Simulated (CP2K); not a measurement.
**PM3 run of CH3F (fluoromethane)**

What is the vertical singlet–triplet gap of CH3F (fluoromethane) at PM3? 

The calculation is run with CP2K 2026.2.

8 further runs of the same task are left out: 6 that didn't finish, 2 set aside as unsound or not needed.

**Experimental background.**

NIST CCCBDB quotes, for the gas: dipole moment 1.85 D.

The runs below are set against these values where they give the same quantity.

### 1 Starting point

CH3F has 5 atoms, charge 0, and is taken as a singlet. As SMILES, `CF`. The coordinates come from a PBE0-D4/def2-TZVP relaxation.

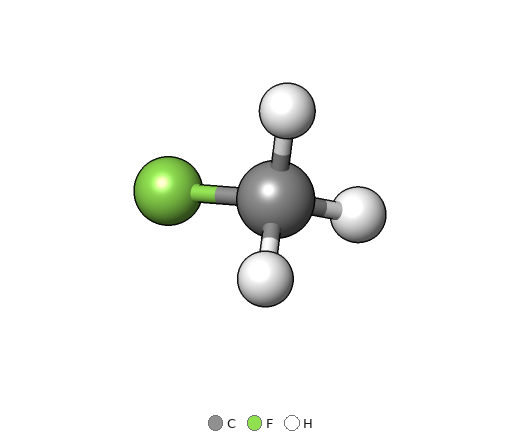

The structure, seen from a chosen angle (carbon grey, fluorine green, hydrogen white).

### 2 The energy at PM3

Input file gas.inp:

```
&FORCE_EVAL
  METHOD QS
  &DFT
    &QS
      METHOD PM3
      EPS_DEFAULT 1.0E-10
      &SE
        &COULOMB
          CUTOFF [angstrom] 50
          RC_RANGE [angstrom] 0
        &END COULOMB
        &EXCHANGE
          CUTOFF [angstrom] 50
          RC_RANGE [angstrom] 0
        &END EXCHANGE
      &END SE
    &END QS
    &POISSON
      PERIODIC NONE
      POISSON_SOLVER ANALYTIC
    &END POISSON
    &SCF
      SCF_GUESS ATOMIC
      EPS_SCF 1.0E-06
      MAX_SCF 80
      ADDED_MOS 2
      &DIAGONALIZATION
        ALGORITHM STANDARD
      &END DIAGONALIZATION
      &MIXING
        METHOD DIRECT_P_MIXING
        ALPHA 0.4
      &END MIXING
    &END SCF
    &PRINT
      &MOMENTS
        PERIODIC F
        REFERENCE COM
        MAX_MOMENT 1
      &END MOMENTS
      &MO ON
        ENERGIES T
        OCCUPATION_NUMBERS T
        NDIGITS 6
        &EACH
          QS_SCF 0
        &END EACH
        ADD_LAST NUMERIC
      &END MO
      &HIRSHFELD OFF
      &END HIRSHFELD
    &END PRINT
  &END DFT
  &SUBSYS
    &CELL
      ABC 14 13.5 13.8
      PERIODIC NONE
    &END CELL
    &COORD
      C      6.861600     6.740150     6.798450
      F      8.006400     5.996750     6.622050
      H      5.993600     6.080350     6.732650
      H      6.807500     7.503250     6.018650
      H      6.892500     7.215750     7.781350
    &END COORD
  &END SUBSYS
&END FORCE_EVAL

&GLOBAL
  PROJECT_NAME gas
  RUN_TYPE ENERGY
  PRINT_LEVEL MEDIUM
&END GLOBAL
```

Started as:

```sh
$ OMP_NUM_THREADS=1 cp2k.psmp gas.inp > gas.out
```

What it wrote, shortened:

```text
CP2K| version string:                                       CP2K version 2026.2
[...]
 GLOBAL| Method name                                                        CP2K
[...]
 GLOBAL| Run type                                                         ENERGY
[...]
                             - Atoms:                                          5
[...]
                             - Spherical basis functions:                     11
[...]
 Number of electrons:                                                         14
[...]
     1 P_Mix/Diag. 0.40E+00    0.0     0.75871086       -19.5307289872 -1.95E+01
[...]
    16 DIIS/Diag.  0.56E-07    0.0     0.00000007       -22.2439063549 -1.35E-11
  *** SCF run converged in    16 steps ***
  Core-core repulsion energy [eV]:                            490.81669554501639
  Core Hamiltonian energy [eV]:                             -1005.89695775285122
  Two-electron integral energy [eV]:                         -180.41442416942795
  Electronic energy [eV]:                                   -1096.10416983756522
  Total energy [eV]:                                         -605.28747429254884
  Atomic reference energy [eV]:                               602.97475719073680
  Heat of formation [kcal/mol]:                               -53.33252757351399
[...]
 SE_DIPOLE| Moment [Debye]          1.25581359      -0.81549989      -0.19349705
 SE_DIPOLE| Derivative [a.u.]       0.00000000       0.00000000       0.00000000
 ENERGY| Total FORCE_EVAL ( QS ) energy [hartree]            -22.243906354902681
[...]
```

Wall time 0.26 s (1 thread of Arm Neoverse V1, shared host).

### 3 The triplet, same level

Input file molecule.inp:

```
&GLOBAL
 PROJECT_NAME molecule
 RUN_TYPE ENERGY
 PRINT_LEVEL MEDIUM
&END GLOBAL

&FORCE_EVAL
 METHOD Quickstep
 &DFT
  MULTIPLICITY 3
  UNRESTRICTED_KOHN_SHAM T
  &QS
   METHOD PM3
   EPS_DEFAULT 1.0E-10
   &SE
    &COULOMB
     CUTOFF [angstrom] 50
     RC_RANGE [angstrom] 0
    &END COULOMB
    &EXCHANGE
     CUTOFF [angstrom] 50
     RC_RANGE [angstrom] 0
    &END EXCHANGE
   &END SE
  &END QS
  &POISSON
   PERIODIC NONE
   POISSON_SOLVER ANALYTIC
  &END POISSON
  &SCF
   SCF_GUESS ATOMIC
   EPS_SCF 1.0E-06
   MAX_SCF 40
   &OT
    MINIMIZER CG
    PRECONDITIONER FULL_SINGLE_INVERSE
   &END OT
   &OUTER_SCF
    EPS_SCF 1.0E-06
    MAX_SCF 10
   &END OUTER_SCF
  &END SCF
  &PRINT
   &MOMENTS
    PERIODIC F
    REFERENCE COM
    MAX_MOMENT 1
   &END MOMENTS
   &MO_CUBES
    NLUMO 3
    NHOMO -1
    WRITE_CUBE F
   &END MO_CUBES
   &HIRSHFELD OFF
   &END HIRSHFELD
  &END PRINT
 &END DFT
 &SUBSYS
  &CELL
   ABC 14 13.5 13.8
   PERIODIC NONE
  &END CELL
  &COORD
   C      6.861600     6.740150     6.798450
   F      8.006400     5.996750     6.622050
   H      5.993600     6.080350     6.732650
   H      6.807500     7.503250     6.018650
   H      6.892500     7.215750     7.781350
  &END COORD
 &END SUBSYS
&END FORCE_EVAL
```

Started as:

```sh
$ OMP_NUM_THREADS=1 cp2k.psmp molecule.inp > molecule.out
```

What it wrote, shortened:

```text
CP2K| version string:                                       CP2K version 2026.2
[...]
 GLOBAL| Method name                                                        CP2K
[...]
 GLOBAL| Run type                                                         ENERGY
[...]
                             - Atoms:                                          5
[...]
                             - Spherical basis functions:                     11
[...]
 Number of electrons:                                                          8
[...]
     1 OT CG       0.80E-01    0.0     0.24767029       -19.7715051272 -1.98E+01
[...]
    12 OT CG       0.82E+00    0.0     0.00000055       -22.0171793301 -1.38E-10
  *** SCF run converged in    12 steps ***
  Core-core repulsion energy [eV]:                            490.81669554501639
  Core Hamiltonian energy [eV]:                              -995.61177698868516
  Two-electron integral energy [eV]:                         -188.64567349057126
  Electronic energy [eV]:                                   -1089.93461373397076
  Total energy [eV]:                                         -599.11791818895449
  Atomic reference energy [eV]:                               602.97475719073680
  Heat of formation [kcal/mol]:                                88.94082732729952
[...]
 SE_DIPOLE| Moment [Debye]          0.05231523      -1.60375154      -0.26398386
 SE_DIPOLE| Derivative [a.u.]       0.00000000       0.00000000       0.00000000
 *** WARNING in qs_scf_post_se.F:140 :: Printing of MO cube files not ***
 *** implemented for Semi-Empirical method.                           ***
 ENERGY| Total FORCE_EVAL ( QS ) energy [hartree]            -22.017179330062014
[...]
```

It took 1.2 s on 1 thread of Arm Neoverse V1, shared host.

### 4 What came out

Level: PM3.

| quantity | value |
| --- | --- |
| singlet: total energy | -22.24391 Eh |
| singlet: dipole moment | 1.51 D |
| singlet: HOMO energy | -13.00 eV |
| singlet: LUMO energy | 2.83 eV |
| singlet: HOMO–LUMO gap | 15.83 eV |
| singlet: heat of formation | -53.3 kcal/mol |
| triplet: total energy | -22.01718 Eh |
| triplet: dipole moment | 1.63 D |
| triplet: heat of formation | 88.9 kcal/mol |
| vertical energy of the triplet above the singlet | 6.170 eV |

**Reading.** At this shape the triplet lies 6.17 eV (595 kJ/mol) above the singlet. The measured dipole moment is 1.85 D (NIST CCCBDB); the computed value is 0.34 D (18 %) too low.
